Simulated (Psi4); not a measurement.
# CO (carbon monoxide) at CCSD(T)/aug-cc-pVTZ

Aim: the vertical ionisation energy of CO (carbon monoxide) at CCSD(T)/aug-cc-pVTZ, from 2 runs. 

The calculation is run with Psi4 1.11.

2 further runs of the same task are left out: 2 set aside as unsound or not needed.

**Experimental background.**

NIST CCCBDB quotes, for the gas: vertical ionisation energy 14.01 eV.

The results are compared with them further down.

## Step 1: The system as given

CO has 2 atoms, charge 0, and is taken as a singlet. SMILES: `[C-]#[O+]`. The shape is that of a PBE0-D4/def2-TZVP optimisation.

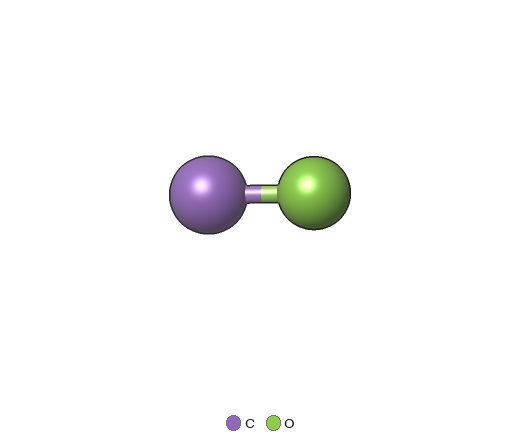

The structure, seen from a chosen angle (carbon purple, oxygen green).

## Step 2: A single-point energy at CCSD(T)/aug-cc-pVTZ

File co.xyz:

```xyz
2
CO
C      0.479900    -0.155100     0.247200
O     -0.479900     0.155100    -0.247200
```

File co.py:

```python
import psi4

psi4.set_memory('1600 MB')
psi4.set_num_threads(1)
psi4.set_output_file('run.log', False)

with open('co.xyz') as f:
    atoms = ''.join(f.readlines()[2:])
m = psi4.geometry('0 1\n' + atoms + 'symmetry c1')

psi4.set_options(dict(basis='aug-cc-pVTZ', puream=True, e_convergence=1e-09, d_convergence=1e-08, scf_type='pk', num_frozen_docc=2))

e_tot = psi4.energy("ccsd(t)")
print('E =', round(e_tot, 9))
for k, v in sorted(psi4.core.scalar_variables().items()):
    print(f'{k:45s} {v:18.10f}')
```

Launch:

```console
$ python co.py
```

run.log:

```text
[...]
  Running in c1 symmetry.
[...]
  Nuclear repulsion =   22.611783293223233
[...]
  Multiplicity = 1
[...]
  Nalpha       = 7
  Nbeta        = 7
[...]
    Number of basis functions: 92
[...]
   @RHF iter   1:  -112.75576167086396   -8.72360e-01   3.06032e-03 ADIIS/DIIS
[...]
   @RHF iter   9:  -112.78198077847252   -1.19371e-12   2.38427e-09 DIIS
[...]
    Orbital Energies [Eh]
    ---------------------
    Doubly Occupied:
       1A    -20.668031     2A    -11.359724     3A     -1.526501
       4A     -0.805349     5A     -0.642695     6A     -0.642695
       7A     -0.554358
[...]
  @RHF Final Energy:  -112.78198077847252
   => Energetics <=
    Nuclear Repulsion Energy =             22.6117832932232332
    One-Electron Energy =                -198.3888218469407150
    Two-Electron Energy =                  62.9950577752449732
    Total Energy =                       -112.7819807784725157
[...]
 Multipole Moments:
 ------------------------------------------------------------------------------------
     Multipole            Electronic (a.u.)      Nuclear  (a.u.)        Total (a.u.)
 ------------------------------------------------------------------------------------
 L = 1.  Multiply by 2.5417464519 to convert [e a0] to [Debye]
 Dipole X            :         -0.0000000            0.0000000           -0.0000000
 Dipole Y            :          0.0000000            0.0000000            0.0000000
 Dipole Z            :          0.0978407           -0.0023137            0.0955271
 Magnitude           :                                                    0.0955271
[...]
      * MP2 total energy                      = -113.141888260024956
[...]
      * CCSD total energy                     = -113.144452183103638
[...]
      * CCSD(T) total energy                  = -113.161843550800498
```

Standard output:

```text
E = -113.161843551
(T) CORRECTION ENERGY                              -0.0173913677
CC D1 DIAGNOSTIC                                    0.0373844569
CC D2 DIAGNOSTIC                                    0.1617134920
CC NEW D1 DIAGNOSTIC                                0.0373844569
CC T1 DIAGNOSTIC                                    0.0179723718
CCSD CORRELATION ENERGY                            -0.3624714046
CCSD DOUBLES ENERGY                                -0.3624714046
CCSD ITERATIONS                                    16.0000000000
CCSD OPPOSITE-SPIN CORRELATION ENERGY              -0.2844244357
CCSD SAME-SPIN CORRELATION ENERGY                  -0.0780469689
CCSD SINGLES ENERGY                                 0.0000000000
CCSD TOTAL ENERGY                                -113.1444521831
CCSD(T) CORRELATION ENERGY                         -0.3798627723
CCSD(T) TOTAL ENERGY                             -113.1618435508
CURRENT CORRELATION ENERGY                         -0.3798627723
CURRENT ENERGY                                   -113.1618435508
CURRENT REFERENCE ENERGY                         -112.7819807785
DD SOLVATION ENERGY                                 0.0000000000
HF KINETIC ENERGY                                 112.6163256359
HF POTENTIAL ENERGY                              -225.3983064144
HF TOTAL ENERGY                                  -112.7819807785
HF VIRIAL RATIO                                     2.0014709692
MP2 CORRELATION ENERGY                             -0.3599074816
MP2 DOUBLES ENERGY                                 -0.3599074816
MP2 OPPOSITE-SPIN CORRELATION ENERGY               -0.2690657969
MP2 SAME-SPIN CORRELATION ENERGY                   -0.0908416846
MP2 SINGLES ENERGY                                 -0.0000000000
MP2 TOTAL ENERGY                                 -113.1418882600
NUCLEAR REPULSION ENERGY                           22.6117832932
ONE-ELECTRON ENERGY                              -198.3888218469
PCM POLARIZATION ENERGY                             0.0000000000
PE ENERGY                                           0.0000000000
SCF ITERATION ENERGY                             -112.7819807785
SCF ITERATIONS                                      9.0000000000
SCF TOTAL ENERGY                                 -112.7819807785
TWO-ELECTRON ENERGY                                62.9950577752
```

It took 24 s on 1 thread of Intel Xeon 6975P-C (Granite Rapids), shared host; peak memory 1 GiB.

## Step 3: The doublet cation at the same level

File co.inp:

```
memory 1600 mb

molecule system {
  1 2
  C
  O 1 r2

  r2 = 1.123331
  units angstrom
  symmetry c1
  no_reorient
  no_com
}

set basis aug-cc-pVTZ
set reference uhf
set puream true
set e_convergence 1e-09
set d_convergence 1e-08
set scf_type pk
set num_frozen_docc 2
set maxiter 100

E, wfn = energy('ccsd(t)', return_wfn=True)
```

Launch:

```console
$ psi4 -i co.inp -o co.out -n 1
```

co.out:

```text
[...]
  Running in c1 symmetry.
[...]
  Nuclear repulsion =   22.611773477416719
[...]
  Multiplicity = 2
[...]
  Nalpha       = 7
  Nbeta        = 6
[...]
    Number of basis functions: 92
[...]
   @UHF iter   1:  -112.17963026270803   -2.96230e-01   4.92812e-03 ADIIS/DIIS
[...]
   @UHF iter  15:  -112.30185348238970   -9.45022e-12   8.23518e-10 DIIS
[...]
   @S^2 Observed:                9.911283433E-01
[...]
    Orbital Energies [Eh]
    ---------------------
    Alpha Occupied:
       1A    -21.074678     2A    -11.862038     3A     -1.894209
       4A     -1.206866     5A     -1.078372     6A     -0.991856
       7A     -0.991856
    Alpha Virtual:
       8A     -0.244889     9A     -0.244889    10A     -0.119201
      11A     -0.088728    12A     -0.081858    13A     -0.081858
      14A     -0.000830    15A      0.025302    16A      0.025302
      17A      0.054265    18A      0.054265    19A      0.063089
      20A      0.144458    21A      0.163704    22A      0.163704
      23A      0.236576    24A      0.236576    25A      0.243296
[...]
  @UHF Final Energy:  -112.30185348238970
   => Energetics <=
    Nuclear Repulsion Energy =             22.6117734774167189
    One-Electron Energy =                -192.6082634784266077
    Two-Electron Energy =                  57.6946365186201717
    Total Energy =                       -112.3018534823897028
  UHF NO Occupations:
  HONO-2 :    5  A 1.9382654
  HONO-1 :    6  A 1.9382654
[...]
 Multipole Moments:
 ------------------------------------------------------------------------------------
     Multipole            Electronic (a.u.)      Nuclear  (a.u.)        Total (a.u.)
 ------------------------------------------------------------------------------------
 L = 1.  Multiply by 2.5417464519 to convert [e a0] to [Debye]
 Dipole X            :         -0.0000000            0.0000000           -0.0000000
 Dipole Y            :         -0.0000000            0.0000000           -0.0000000
 Dipole Z            :         -1.2034184            0.0023137           -1.2011047
 Magnitude           :                                                    1.2011047
[...]
      * MP2 total energy                      = -112.615912656203022
[...]
      * CCSD total energy                     = -112.631921046855837
[...]
      * CCSD(T) total energy                     = -112.648865020520532
[...]
```

Run time: 60 s. Hardware: 1 thread of Intel Xeon 6975P-C (Granite Rapids), shared host; peak memory 1.1 GiB.

## Step 4: Results

At CCSD(T)/aug-cc-pVTZ, 2 core orbitals frozen:

```
                                                                  quantity          value
                                                  singlet CO: total energy  -113.16184 Eh
                           singlet CO: HOMO energy (Hartree–Fock orbitals)      -15.08 eV
                           singlet CO: LUMO energy (Hartree–Fock orbitals)        1.88 eV
                         singlet CO: HOMO–LUMO gap (Hartree–Fock orbitals)       16.97 eV
                   singlet CO: correlation energy (2 core orbitals frozen)     -379.9 mEh
                                                singlet CO: (T) correction     -17.39 mEh
                                                 singlet CO: T1 diagnostic          0.018
                                              doublet cation: total energy  -112.64887 Eh
doublet cation: HOMO energy (Hartree–Fock orbitals) (highest over α and β)      -26.99 eV
 doublet cation: LUMO energy (Hartree–Fock orbitals) (lowest over α and β)      -11.03 eV
               doublet cation: correlation energy (2 core orbitals frozen)     -347.0 mEh
                                            doublet cation: (T) correction     -16.94 mEh
                         doublet cation: ⟨S²⟩ of the reference determinant          0.991
                                             doublet cation: T1 diagnostic          0.079
                        vertical ionisation energy (to the doublet cation)      13.959 eV
```

What this shows: The vertical ionisation energy comes to 13.96 eV (1347 kJ/mol). The measured vertical value is 14.01 eV (NIST CCCBDB): this level is 0.05 eV (0.4 %) too low. The triples (singlet CO) make up 4.6 % of the correlation energy. ⟨S²⟩ (doublet cation) is 0.99 where a pure doublet has 0.75: the reference is spin-contaminated. The T1 diagnostic (doublet cation) of 0.079 is above the customary mark for such species, so a single reference may not serve. The triples (doublet cation) make up 4.9 % of the correlation energy.
